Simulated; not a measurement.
## A series of single points on Ir

System: Ir (P6₃/mmc, 2 atoms in the cell).
Method: DFT PBE, scalar-relativistic, plane waves, PAW, PAW set soft_1, no spin polarisation.

The 6 runs differ only in the geometry, by a strain of the cell at fixed fractional positions. Against run 4, the strain is εxx = η and εyy = η. The structure derives from a Materials Project entry.

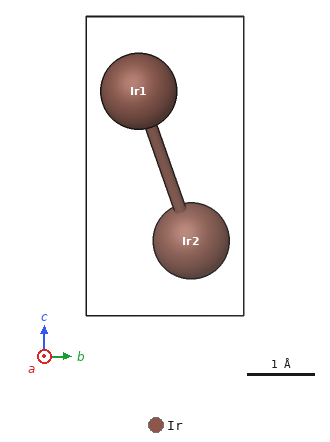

Figure 1. The structure of run 4 (ball-and-stick view of the cell of the calculation, along the a axis; atoms are numbered from 1 in the order of the input).

**Input of run 4**
```yaml
crystal:
  lattice:
    - [2.7478111495, 0.0, 0.0]
    - [-1.3739055747, 2.3796742603, 0.0]
    - [0.0, 0.0, 4.5272]
  atoms:
    - { symbol: Ir, position: [0.6666666667, 0.3333333333, 0.75] }
    - { symbol: Ir, position: [0.3333333333, 0.6666666667, 0.25] }
basis:
  ecutwfc: 420
kpoints:
  mp_grid: { grid: [18, 18, 10] }
hamiltonian:
  xc: pbe
  pseudopotentials: { kind: paw, paw: { folder: soft_1 } }
scf:
  occupations: { method: gaussian, width: 0.15 }
output:
  forces: true
  stress: true
  eigenvalues: true
```

Command:
```bash
dft run input.yaml --threads 1 --pin off --max-ram 2048MiB --backend cpu --events-out ev --progress --plain --runs-dir out
```

Run 5 differs from it as follows:
```diff
-    - [2.7478111495, 0.0, 0.0]
-    - [-1.3739055747, 2.3796742603, 0.0]
+    - [2.8119, 0.0, 0.0]
+    - [-1.40595, 2.4351768329, 0.0]
```

**Results, with one run withheld**

```tsv
run	strain parameter η (%)	free energy per atom, from the lowest run given (meV)	pressure (GPa)
1	−6.9987	413.40	65.61
2	−4.6659	154.61	35.17
3	−2.3332	26.92	12.04
4	0.0000	0.00	−5.36
5	2.3324	?	?
6	7.0015	311.75	−34.31
```

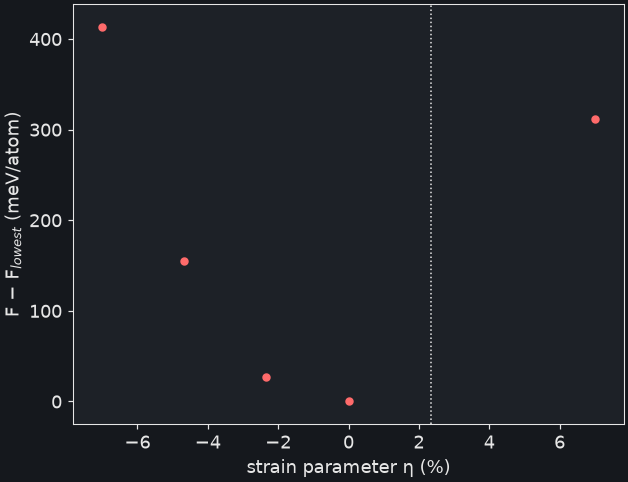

Figure 2. Free energy per atom of the runs given; the dotted line marks run 5.

Estimate the energy of run 5 from the others.

A cubic polynomial in the coordinate, fitted to the 5 runs given, misses them by at most 1.07 meV per atom. With x = η + 1.3993, it reads F = 4.5127 − 14.448 x + 8.7014 x² − 0.31288 x³ (meV per atom). At run 5 it gives 55.51 meV per atom, and the run itself gives 50.34. The fit has its minimum at η = −0.5282 %. So low a polynomial doesn't follow these energies more closely.

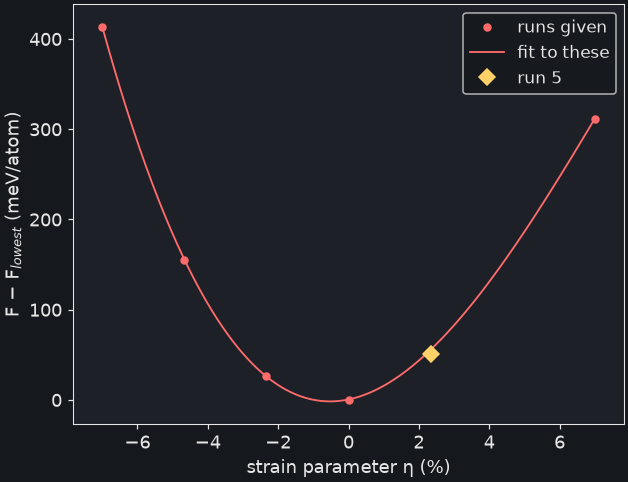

Figure 3. The fit and the withheld run.

**Output, shortened to warnings, some set-up lines, iterations and results (run 5)**
```
Basis set: ecut = 420 eV, 603 PW (Γ), exchange–correlation on 40×40×64 points (8 copies of the dense FFT grid, shifted against one another)
Symmetry: 24 space group operations
k-points: 222 of 3240
Initial density: superposition of atomic densities (chi_scale 0.1, normalization cell)
[...]
SCF iter   1: F=—  HF=-23873.555007 eV  |F-HF|=—  |Δ(HF+E_count)|=         —  Δρ=3.96e-2  dr2=4.69e-1  ethr=3.10e-3  ⟨swp⟩=4.4  Hψ=17662  notcnv=0
SCF iter   2: F=—  HF=-23873.459401 eV  |F-HF|=—  |Δ(HF+E_count)|=   9.56e-2  Δρ=2.35e-2  dr2=1.60e-1  ethr=1.38e-3  ⟨swp⟩=1.9  Hψ=7089  notcnv=0  defer=2
SCF iter   3: F=—  HF=-23873.415964 eV  |F-HF|=—  |Δ(HF+E_count)|=   4.34e-2  Δρ=1.77e-3  dr2=3.59e-4  ethr=4.72e-4  ⟨swp⟩=2.0  Hψ=7417  notcnv=0  defer=2
SCF iter   4: F=—  HF=-23873.416251 eV  |F-HF|=—  |Δ(HF+E_count)|=   2.87e-4  Δρ=2.29e-4  dr2=1.42e-5  ethr=1.06e-6  ⟨swp⟩=2.5  Hψ=8567  notcnv=0  defer=2
SCF iter   5: F=—  HF=-23873.416243 eV  |F-HF|=—  |Δ(HF+E_count)|=   7.62e-6  Δρ=3.72e-5  dr2=2.12e-7  ethr=4.18e-8  ⟨swp⟩=2.0  Hψ=6773  notcnv=0  defer=2
SCF iter   6: F=-23873.416243 eV  HF=-23873.416243 eV  |F-HF|=9.86e-10  |Δ(HF+E_count)|=   5.78e-8  Δρ=7.75e-6  dr2=7.53e-9  ethr=2.94e-10  ⟨swp⟩=4.9  Hψ=17697  notcnv=0
SCF 1 converged in 6 iterations: F = -23873.416243 eV  dr2 = 7.53e-9
SCF converged after 6 iterations
Free energy (F): -23873.416243 eV
Harris-Foulkes:  -23873.416243 eV  (|F-HF|=9.86e-10)
Internal energy: -23873.387351 eV  (E = F + TS)
E sigma→0 (E₀):  -23873.401797 eV
Entropy (-TS):   -0.028893 eV (-14.446 meV/atom)
Fermi energy:    23.088938 eV
--- Per-component energies (eV) ---
  E_band       = -248.084658
  E_kinetic    = 1074.237311
  E_local      = -2406.016421  (includes V_loc(G=0)·N_el)
  E_nonlocal   = 379.113916
  E_hartree    = 887.696577
  E_xc         = -458.216098
  E_vxc        = -510.313529  (∫ρ·V_xc dr)
  E_paw        = -18529.831708  (= ΣΔE_a)
  E_vpaw       = -560.496587  (= ΣTr[D̂ρ^β])
  E_aug_tail   = 0.000758  (compensation charges beyond the density's cutoff)
  E_ewald      = -4820.371686
  E_smearing   = -0.028893  (= −TS)
  E_closure    = -0.000000  (closes the sum)
  Σ components = -23873.416243   (vs F -23873.416243, Δ=0.00e0)
--- Forces (eV/Å), atoms counted from 1 ---
  atom   1  Ir    -0.00000000     0.00000000     0.00000000
  atom   2  Ir     0.00000000    -0.00000000    -0.00000000
  max |Σ_I F_I| component: 9.25e-18 eV/Å
--- Stress (GPa, compression-positive) ---
      -18.699440       0.000000      -0.000000
        0.000000     -18.699440      -0.000000
       -0.000000      -0.000000     -17.378186
  P = ⅓ Tr σ = -18.2590 GPa (-182.590 kbar)
```

Notes: Spin–orbit coupling is left out, which matters for Ir.

Cost: 6 timed runs behind this (PBE single point; inputs of 2 atoms) needed 8.8 to 12 s of wall time each (median 9.8 s), on one thread of Arm Neoverse N1. The hosts were shared with other jobs. The program was a development build.
